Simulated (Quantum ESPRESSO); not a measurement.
# Near-edge structure at the Ge K edge of GeSe2 (I-4), part 2 of 3

What does one-electron theory with a core hole give for the Ge K edge of GeSe2 (I-4)?

Quantum ESPRESSO 7.5; X-ray absorption near-edge structure, plane-wave PAW PBE, one-electron final states by a Lanczos continued fraction.

So far. Step 4 (Spectrum without a core hole, Ge atom 6): Main maxima below 30 eV (height): 3.7 eV (1.93). 

## (6) The atom with a core hole

Level of this step: all-electron atom with a core hole and its PAW potential, PBE, scalar-relativistic (Quantum ESPRESSO).

The final state has one core electron fewer, so a PAW data set is made for an atom with that hole.

The input, Ge.pbe-nx-kjpaw-1sch.ld1.in:

```
&input
   title='Ge', zed=32., rel=1, iswitch=3, dft='PBE',
   config='1s1 2s2 2p6 3s2 3p6 4s2 4p3 3d10 4d-1'
/
&inputp
   file_pseudopw='Ge.pbe-nx-kjpaw-1sch.UPF', author='',
   lpaw=.true.,
   pseudotype=3,
   lloc=2,
   which_augfun='PSQ',
   rmatch_augfun_nc=.true.,
   nlcc=.true.,
   new_core_ps=.true.,
   rcore=1.8,
   tm=.true.,
   zval=5,
   lgipaw_reconstruction=.true., use_paw_as_gipaw=.true.
/
5
4S  1  0  2.00  0.00  1.50  1.70  0.0
4S  1  0  0.00  0.30  1.50  1.70  0.0
4P  2  1  3.00  0.00  1.50  2.00  0.0
4P  2  1  0.00  2.00  1.50  2.00  0.0
4D  3  2  -2.00  0.50  2.20  2.20  0.0
```

On the command line:

```
ld1.x < Ge.pbe-nx-kjpaw-1sch.ld1.in > Ge.pbe-nx-kjpaw-1sch.ld1.out
```

The log of the run:

```text
     [... banner and references ...]
PAW data will be used for GIPAW calculation
     --------------------------- All-electron run ----------------------------

     Ge
     scalar relativistic calculation

     atomic number is 32.00
     dft =PBE   lsd =0 sic =0 latt =0  beta=0.20 tr2=1.0E-14
     Exchange-correlation= PBE
                           (   1   4   3   4   0   0   0)
     mesh =1207 r(mesh) = 100.41023 a.u. xmin = -7.00 dx = 0.01250
     1 Ry =  13.60569312 eV, c = 137.03599908

     n l     nl                  e(Ry)          e(Ha)          e(eV)
     1 0     1S 1( 1.00)      -833.5231      -416.7616    -11340.6599
     2 0     2S 1( 2.00)      -107.0946       -53.5473     -1457.0962
     2 1     2P 1( 6.00)       -95.5869       -47.7935     -1300.5264
[...]
3 2     3D 1(10.00)        -3.0278        -1.5139       -41.1957

     final scf error:  9.2E-15 reached in  31 iterations

     Etot =   -3378.573212 Ry,   -1689.286606 Ha,  -45967.830318 eV

     Ekin =    3429.612845 Ry,    1714.806422 Ha,   46662.259897 eV
     Encl =   -8348.196691 Ry,   -4174.098346 Ha, -113583.002313 eV
     Eh   =    1680.168613 Ry,     840.084306 Ha,   22859.858538 eV
     Exc  =    -140.157978 Ry,     -70.078989 Ha,   -1906.946440 eV

     normalization and overlap integrals

     s(1S/1S) =  1.000000  <r> =   0.0465  <r2> =    0.0029  r(max) =   0.0305
     s(1S/2S) = -0.005155
     s(1S/3S) = -0.001954
     s(1S/4S) = -0.000585
     s(2S/2S) =  1.000000  <r> =   0.2053  <r2> =    0.0497  r(max) =   0.1732
[...]
s(2P/2P) =  1.000000  <r> =   0.1778  <r2> =    0.0387  r(max) =   0.1366
     s(2P/3P) = -0.000951
     s(2P/4P) = -0.000215
     s(3S/3S) =  1.000000  <r> =   0.6051  <r2> =    0.4220  r(max) =   0.5269
[...]
Ekin =    3429.612845 Ry,    1714.806422 Ha,   46662.259897 eV
     Encl =   -8348.196691 Ry,   -4174.098346 Ha, -113583.002313 eV
     Eh   =    1680.168613 Ry,     840.084306 Ha,   22859.858538 eV
     Exc  =    -140.157978 Ry,     -70.078989 Ha,   -1906.946440 eV

     normalization and overlap integrals

[...]
s(2S/4S) = -0.000341
     s(2P/2P) =  1.000000  <r> =   0.1778  <r2> =    0.0387  r(max) =   0.1366
     s(2P/3P) = -0.000951
     s(2P/4P) = -0.000215
     s(3S/3S) =  1.000000  <r> =   0.6051  <r2> =    0.4220  r(max) =   0.5269
     s(3S/4S) = -0.000204
     s(3P/3P) =  1.000000  <r> =   0.6184  <r2> =    0.4494  r(max) =   0.5204
     s(3P/4P) = -0.000138
     s(4S/4S) =  1.000000  <r> =   1.9616  <r2> =    4.4366  r(max) =   1.6434
     s(4P/4P) =  1.000000  <r> =   2.5518  <r2> =    7.7394  r(max) =   1.9823
     s(3D/3D) =  1.000000  <r> =   0.6761  <r2> =    0.5782  r(max) =   0.4768

     ------------------------ End of All-electron run ------------------------

     ---------------------- Testing the pseudopotential ----------------------

     Ge
     scalar relativistic calculation

     atomic number is 32.00   valence charge is  5.00
     dft = SLA  PW   PBX  PBC   lsd =0 sic =0 latt =0  beta=0.20 tr2=1.0E-14
     mesh =1207 r(mesh) = 100.41023 xmin = -7.00 dx = 0.01250

     n l     nl             e AE (Ry)        e PS (Ry)    De AE-PS (Ry)
     1 0     4S   1( 2.00)       -1.04187       -1.04188        0.00000
     2 1     4P   1( 3.00)       -0.38460       -0.38461        0.00000

     eps = 1.6E-15  iter =  3

     Etot =   -3378.573212 Ry,   -1689.286606 Ha,  -45967.830318 eV
     Etotps =  -148.553966 Ry,     -74.276983 Ha,   -2021.179678 eV

     Ekin =      22.352984 Ry,      11.176492 Ha,     304.127843 eV
     Encl =     -40.581118 Ry,     -20.290559 Ha,    -552.134244 eV
     Ehrt =       9.832144 Ry,       4.916072 Ha,     133.773139 eV
     Ecxc =    -140.157976 Ry,     -70.078988 Ha,   -1906.946416 eV
     (Ecc =      -2.619849 Ry,      -1.309925 Ha,     -35.644866 eV)

     ---------------------- End of pseudopotential test ----------------------
```

The job ended after 0.71 s (1 MPI rank of Arm Neoverse V1, shared host; peak memory 0.16 GiB).

Removing the core electron and adding it to the valence shell costs the free atom 11144.4 eV.

## (7) Cell with FCH, Ge atom 5

The holes are 5.5 Å apart. The excited electron is left out and a uniform background balances the charge.

The input, scf.in:

```
&control
   calculation='scf', prefix='x', pseudo_dir='../pp', outdir='tmp', tprnfor=.true.
/
&system
   ibrav=0, nat=6, ntyp=3, nbnd=20
   ecutwfc=40, ecutrho=220
   occupations='fixed'
   tot_charge=1
/
&electrons
   conv_thr=6.0e-08, electron_maxstep=120
   mixing_beta=0.5
/
ATOMIC_SPECIES
Se 1.0 Se.pbe-n-kjpaw.UPF
Ge0 1.0 Ge.pbe-nx-kjpaw-1sch.UPF
Ge 1.0 Ge.pbe-nx-kjpaw.UPF
CELL_PARAMETERS angstrom
  0.00000000 -5.50730000 0.00000000
  -5.50730000 0.00000000 0.00000000
  2.75365000 -2.75365000 -4.96870000
ATOMIC_POSITIONS crystal
Se   0.10560000 0.38820000 0.25640000
Se   0.38820000 0.63800000 0.74360000
Se   0.63800000 0.86820000 0.25640000
Se   0.86820000 0.10560000 0.74360000
Ge0  0.25000000 0.25000000 0.50000000
Ge   0.50000000 0.50000000 0.00000000
K_POINTS automatic
4 4 4 0 0 0
```

On the command line:

```
OMP_NUM_THREADS=1 mpirun --oversubscribe --bind-to none -np 4 pw.x -nk 4 -in scf.in > scf.out
```

The log of the run:

```text
     [... banner and references ...]
[banner, memory and clock lines left out]
using ibrav=0 with symmetry is DISCOURAGED, use correct ibrav instead

     G-vector sticks info

     bravais-lattice index     =            0
     lattice parameter (alat)  =      10.4073  a.u.
     unit-cell volume          =    1016.9904 (a.u.)^3
     number of atoms/cell      =            6
     number of atomic types    =            3
     number of electrons       =        32.00
     number of Kohn-Sham states=           20
     kinetic-energy cutoff     =      40.0000  Ry
     charge density cutoff     =     220.0000  Ry
     scf convergence threshold =      6.0E-08
     mixing beta               =       0.5000
     number of iterations used =            8  plain     mixing
     Exchange-correlation= SLA  PW   PBX  PBC
                           (   1   4   3   4   0   0   0)

     celldm(1)=  10.407289  celldm(2)=   0.000000  celldm(3)=   0.000000
     celldm(4)=   0.000000  celldm(5)=   0.000000  celldm(6)=   0.000000

     crystal axes: (cart. coord. in units of alat)
               a(1) = (   0.000000  -1.000000   0.000000 )
               a(2) = (  -1.000000   0.000000   0.000000 )
               a(3) = (   0.500000  -0.500000  -0.902203 )

     reciprocal axes: (cart. coord. in units 2 pi/alat)
               b(1) = (  0.000000 -1.000000  0.554199 )
               b(2) = ( -1.000000 -0.000000 -0.554199 )
               b(3) = ( -0.000000 -0.000000 -1.108399 )

     PseudoPot. #1 for Se:     Pseudo is Projector augmented-wave + core cor, Zval =  6.0

     PseudoPot. #2 for Ge:     Pseudo is Projector augmented-wave + core cor, Zval =  5.0

[...]
k =-0.2500-0.2500-0.2771 (  4359 PWs)   bands (ev):

[...]
k =-0.2500-0.2500 0.5542 (  4334 PWs)   bands (ev):

[...]
k = 0.5000-0.2500 0.4156 (  4341 PWs)   bands (ev):

[...]
k = 0.5000 0.5000 0.0000 (  4322 PWs)   bands (ev):

[...]
k = 0.5000 0.5000-0.2771 (  4320 PWs)   bands (ev):

[...]
5.9594   7.0850   7.3392   8.4012

          k =-0.2500 0.5000-0.4156 (  4341 PWs)   bands (ev):

    -9.4541  -8.5394  -7.9222  -7.6532  -4.5968  -2.7501  -0.0847   0.4364
     0.9492   1.4851   1.8981   2.5970   3.4706   3.8002   4.1391   4.5705
     6.1248   7.0324   7.8032   8.3439

     highest occupied, lowest unoccupied level (ev):     4.8925    5.2198

!    total energy              =   -1070.72696996 Ry
     total all-electron energy =    -27018.075744 Ry
     estimated scf accuracy    <       0.00000005 Ry

     The total energy is the sum of the following terms:
     one-electron contribution =      11.03672627 Ry
     hartree contribution      =      10.48770278 Ry
     xc contribution           =     -37.92005176 Ry
     ewald contribution        =     -89.73687001 Ry
     one-center paw contrib.   =    -964.59447723 Ry

     convergence has been achieved in   8 iterations

     Forces acting on atoms (cartesian axes, Ry/au):

     atom    1 type  1   force =     0.01847482    0.01734321   -0.00346857
     atom    2 type  1   force =    -0.01734321    0.01847482    0.00346857
     atom    3 type  1   force =    -0.01847482   -0.01734321   -0.00346857
     atom    4 type  1   force =     0.01734321   -0.01847482    0.00346857
     atom    5 type  2   force =     0.00000000   -0.00000000    0.00000000
     atom    6 type  3   force =     0.00000000   -0.00000000    0.00000000

     Total force =     0.051152     Total SCF correction =     0.000305

     XML data file, charge density, pseudopotentials, collected wavefunctions
```

Wall time 8.3 s (4 MPI ranks); peak memory 0.1 GiB; 33 s of CPU time.

Energy with the hole: -367599.647 eV, cores included.

## (8) Spectrum with FCH, Ge atom 5

The Lanczos recursion gives the spectrum without computing empty bands; each polarisation needs a run of its own on the full k mesh. xe0 is set between filled and empty states, and states below it are cut. The file of filecore holds the core orbital, taken from the hole-free data set.

The input, xspectra.in:

```
&input_xspectra
   calculation='xanes_dipole', edge='K'
   prefix='x', outdir='tmp', xiabs=2, xe0=5.0562
   xonly_plot=.false., x_save_file='xanes.sav'
   xniter=3000, xcheck_conv=20, xerror=0.005
   xcoordcrys=.false., xepsilon(1)=1, xepsilon(2)=0, xepsilon(3)=0
/
&plot
   xnepoint=413, xemin=-10, xemax=45, terminator=.true., cut_occ_states=.true.
   xgamma=0.4
/
&pseudos
   filecore='../Ge.wfc'
/
&cut_occ
   cut_desmooth=0.1, cut_stepl=0.05, cut_stepu=0.05, cut_ierror=1e-5
/
4 4 4 0 0 0
```

xspectra_1.in, as its differences from xspectra.in of step 8:

```diff
@@ -5,3 +5,3 @@
    xniter=3000, xcheck_conv=20, xerror=0.005
-   xcoordcrys=.false., xepsilon(1)=1, xepsilon(2)=0, xepsilon(3)=0
+   xcoordcrys=.false., xepsilon(1)=0, xepsilon(2)=0, xepsilon(3)=1
 /
```

On the command line:

```
OMP_NUM_THREADS=1 mpirun --oversubscribe --bind-to none -np 4 xspectra.x -nk 4 -in xspectra.in > xspectra.out
```

The log of the run:

```text
     [... banner and references ...]
Reading input_file

     calculation: xanes_dipole

     xepsilon  [cartesian coordinates]:   1.000000   0.000000   0.000000

     xonly_plot: FALSE
        => complete calculation: Lanczos + spectrum plot

     filecore (core-wavefunction file): ../Ge.wfc

     main plot parameters:
        cut_occ_states: TRUE
        gamma_mode:  constant
        -> using xgamma [eV]:  0.40
        xemin [eV]: -10.00
        xemax [eV]:  45.00
        xnepoint:  413
        xe0 [eV]:   5.056200 (energy zero read in input file)

     WARNING: variable ef_r is obsolete

                      Reading SCF save directory: x.save

     tmp/x.save/

     Exchange-correlation= PBE
                           (   1   4   3   4   0   0   0)

     G-vector sticks info

                           Getting the Fermi energy

     From SCF save directory:
        ehomo [eV]:    4.8925 (highest occupied level)
        elumo [eV]:    5.2198 (lowest occupied level)
        ef    [eV]:    4.8925

     -> ef (in eV) will be written in x_save_file

                           Energy zero of the spectrum

     -> ef will NOT be used as energy zero of the spectrum
       (because xe0 read in input file)

     G-vector sticks info

     bravais-lattice index     =            0
     lattice parameter (alat)  =      10.4073  a.u.
     unit-cell volume          =    1016.9904 (a.u.)^3
     number of atoms/cell      =            6
     number of atomic types    =            3
     number of electrons       =        32.00
     number of Kohn-Sham states=           20
     kinetic-energy cutoff     =      40.0000  Ry
     charge density cutoff     =     220.0000  Ry
     Exchange-correlation= PBE
                           (   1   4   3   4   0   0   0)

     celldm(1)=  10.407289  celldm(2)=   0.000000  celldm(3)=   0.000000
     celldm(4)=   0.000000  celldm(5)=   0.000000  celldm(6)=   0.000000

     crystal axes: (cart. coord. in units of alat)
               a(1) = (   0.000000  -1.000000   0.000000 )
               a(2) = (  -1.000000   0.000000   0.000000 )
               a(3) = (   0.500000  -0.500000  -0.902203 )

     reciprocal axes: (cart. coord. in units 2 pi/alat)
               b(1) = (  0.000000 -1.000000  0.554199 )
               b(2) = ( -1.000000 -0.000000 -0.554199 )
               b(3) = ( -0.000000 -0.000000 -1.108399 )

     PseudoPot. #1 for Se:     Pseudo is Projector augmented-wave + core cor, Zval =  6.0

     PseudoPot. #2 for Ge:     Pseudo is Projector augmented-wave + core cor, Zval =  5.0

     PseudoPot. #3 for Ge:     Pseudo is Projector augmented-wave + core cor, Zval =  4.0

     atomic species   valence    mass     pseudopotential
     Se                6.00     1.00000     Se( 1.00)
     Ge0               5.00     1.00000     Ge( 1.00)
     Ge                4.00     1.00000     Ge( 1.00)

      4 Sym. Ops. (no inversion) found

   Cartesian axes

     site n.     atom                  positions (alat units)
         1        Se     tau(   1) = (  -0.2600000  -0.2338000  -0.2313247  )
         2        Se     tau(   2) = (  -0.2662000  -0.7600000  -0.6708778  )
         3        Se     tau(   3) = (  -0.7400000  -0.7662000  -0.2313247  )
         4        Se     tau(   4) = (   0.2662000  -1.2400000  -0.6708778  )
         5        Ge0    tau(   5) = (   0.0000000  -0.5000000  -0.4511013  )
         6        Ge     tau(   6) = (  -0.5000000  -0.5000000   0.0000000  )

     number of k points=    64
                       cart. coord. in units 2pi/alat
        k(    1) = (   0.0000000  -0.0000000   0.0000000), wk =   0.0312500
        k(    2) = (   0.0000000  -0.0000000  -0.2770996), wk =   0.0312500
        k(    3) = (   0.0000000  -0.0000000  -0.5541993), wk =   0.0312500
        k(    4) = (   0.0000000  -0.0000000  -0.8312989), wk =   0.0312500
        k(    5) = (  -0.2500000  -0.0000000  -0.1385498), wk =   0.0312500
[...]
k(   62) = (  -0.7500000  -0.7500000  -0.2770996), wk =   0.0312500
        k(   63) = (  -0.7500000  -0.7500000  -0.5541993), wk =   0.0312500
        k(   64) = (  -0.7500000  -0.7500000  -0.8312989), wk =   0.0312500

     Dense  grid:    56057 G-vectors     FFT dimensions: (  50,  50,  60)

     Smooth grid:    34677 G-vectors     FFT dimensions: (  45,  45,  50)

     The potential is recalculated from file :
     tmp/x.save/charge-density

     Starting wfcs are   24 atomic wfcs
     Checking if some PAW data can be deallocated...

               Reading core wavefunction file for the absorbing atom

     ../Ge.wfc successfully read

                              Attributing the PAW radii
                     for the absorbing atom [units: Bohr radius]

        PAW proj 1: r_paw(l= 0)= 2.55  (1.5*r_cut)
        PAW proj 2: r_paw(l= 0)= 2.55  (1.5*r_cut)
        PAW proj 3: r_paw(l= 1)= 3.00  (1.5*r_cut)
        PAW proj 4: r_paw(l= 1)= 3.00  (1.5*r_cut)

        NB: The calculation will not necessary use all these r_paw values.
            - For a edge in the electric-dipole approximation,
              only the r_paw(l=1) values are used.
            - For a K edge in the electric-quadrupole approximation,
              only the r_paw(l=2) values are used.

            - For a L2 or L3 edge in the electric-quadrupole approximation,

              all projectors (s, p and d) are used.

                          Starting XANES calculation
                     in the electric dipole approximation

     Method of calculation based on the Lanczos recursion algorithm
        - STEP 1: Construction of a kpoint-dependent Lanczos basis,
          in which the Hamiltonian is tridiagonal (each 'iter'
          corresponds to the calculation of one more Lanczos vector)
        - STEP 2: Calculation of the cross-section as a continued fraction
          averaged over the k-points.

     ... Begin STEP 1 ...

        Radial transition matrix element(s) used in the calculation of the
        initial vector of the Lanczos basis (|tilde{phi}_abs> normalized)
        | For PAW proj. (l=1) #1: radial matrix element =   0.003392848
        | For PAW proj. (l=1) #2: radial matrix element =   0.005141852

NB: the    16 k-point are not all listed below because npool=  4
        |-------------------------------------------------------------
        ! k-point #     1:  ( 0.0000, -0.0000,  0.0000),  0.0312,   1
        |-------------------------------------------------------------
 okvan= T
        |   Norm of the initial Lanczos vector: 0.33928638E-02
        |   Estimated error at iter     20:   1.00550661
        |   Estimated error at iter     40:   0.45694672
        |   Estimated error at iter     60:   0.22943247
        |   Estimated error at iter     80:   0.27184613
        |   Estimated error at iter    100:   0.09481883
[...]
!   => CONVERGED at iter    300 with error=  0.00074506
        |-------------------------------------------------------------
        ! k-point #     2:  ( 0.0000, -0.0000, -0.2771),  0.0312,   1
        |-------------------------------------------------------------
 okvan= T
        |   Norm of the initial Lanczos vector: 0.33930825E-02
[...]
!   => CONVERGED at iter    280 with error=  0.00332002
        |-------------------------------------------------------------
     [... 13 further k-points ...]
        ! k-point #    16:  (-0.7500, -0.0000, -1.2469),  0.0312,   1
        |-------------------------------------------------------------
 okvan= T
        |   Norm of the initial Lanczos vector: 0.33929381E-02
[...]
|   Estimated error at iter    320:   0.01274406
        |   Estimated error at iter    340:   0.01685034
        |   Estimated error at iter    360:   0.01663354
        !   => CONVERGED at iter    380 with error=  0.00370479

     Results of STEP 1 successfully written in x_save_file
     x_save_file name:
     ->  xanes.sav
     x_save_file version:  2

     ... End STEP 1 ...

     ... Begin STEP 2 ...

     The spectrum is calculated using the following parameters:
        xe0 [eV]:    5.0562
        the occupied states are elimintate from the spectrum
        xemin [eV]: -10.00
        xemax [eV]:  45.00
        xnepoint:  413
        constant broadening parameter [eV]:    0.400
        Core level energy [eV]: -0.1110E+05
         (from electron binding energy of neutral atoms in X-ray data booklet)

     Cross-section successfully written in xanes.dat

     ... End STEP 2 ...

                                END JOB XSpectra
```

The job ended after 43 s (4 MPI ranks; peak memory 0.08 GiB).

The Ge K spectrum, Ge atom 5, full core hole (charged cell) (energy from the lowest empty level; intensity scaled to a mean of 1 over the first 20 eV; folded afterwards to Lorentzian half width 0.98 eV up to 4 eV, rising linearly to 1.75 eV at 25 eV; the points at xe0, where the cut of filled states can leave a spike, are interpolated; polarised curves are means over the symmetry-equivalent atoms):

```
E (eV)  isotropic  ε ⊥ c  ε ∥ c
  -2.0       0.16   0.16   0.18
  -0.5       0.32   0.29   0.37
   1.0       0.84   0.76   1.01
   2.5       2.22   2.07   2.53
   4.0       1.82   1.89   1.67
   5.5       1.16   1.34   0.79
   7.0       0.77   0.85   0.60
   8.5       0.85   0.89   0.78
  10.0       0.87   0.82   0.96
  11.5       0.85   0.82   0.92
  13.0       0.81   0.78   0.85
  14.5       0.76   0.76   0.76
  16.0       0.72   0.74   0.68
  17.5       0.73   0.74   0.70
  19.0       0.74   0.74   0.75
  20.5       0.75   0.74   0.78
  22.0       0.73   0.73   0.74
  23.5       0.73   0.74   0.72
  25.0       0.73   0.74   0.71
  26.5       0.70   0.70   0.71
  28.0       0.71   0.71   0.73
  29.5       0.72   0.72   0.73
  31.0       0.70   0.68   0.74
```

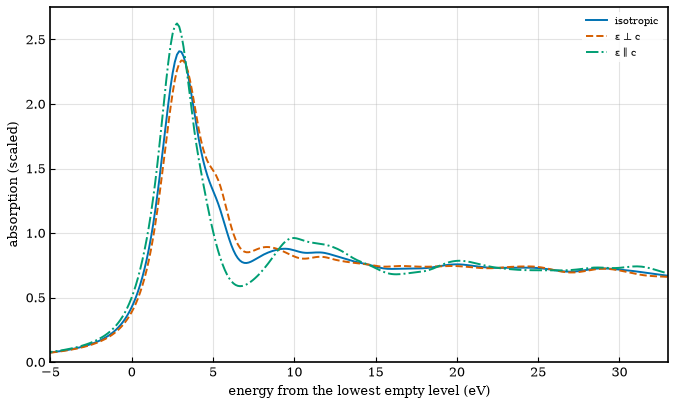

The Ge K edge, Ge atom 5, full core hole (charged cell): main maxima at 2.9 and 9.5 eV.

Main maxima below 30 eV (height): 2.9 eV (2.41) and 9.5 eV (0.88). 

(Continued in part 3 of 3.)

[Banner, clock and machine lines of the logs are left out without a mark of their own.]

[Logs are printed without paths, hosts, clocks, repeated set-up lines and the standing remarks that a program may print on its own settings, such as how far it seeks lower states.]

[Hosts, paths, dates, database ids (printed as entryN), source tags and the programs' standing remarks are cut or masked in the printed files.]

[Lists of maxima count a maximum above −3 eV only where it reaches 4 % of the highest in the window and stands out from its surroundings by 2 % of it (1.5 % where it reaches 55 %); shoulders and weaker maxima are passed over, and of the rest the first, up to two pre-edge ones and the few strongest are named.]
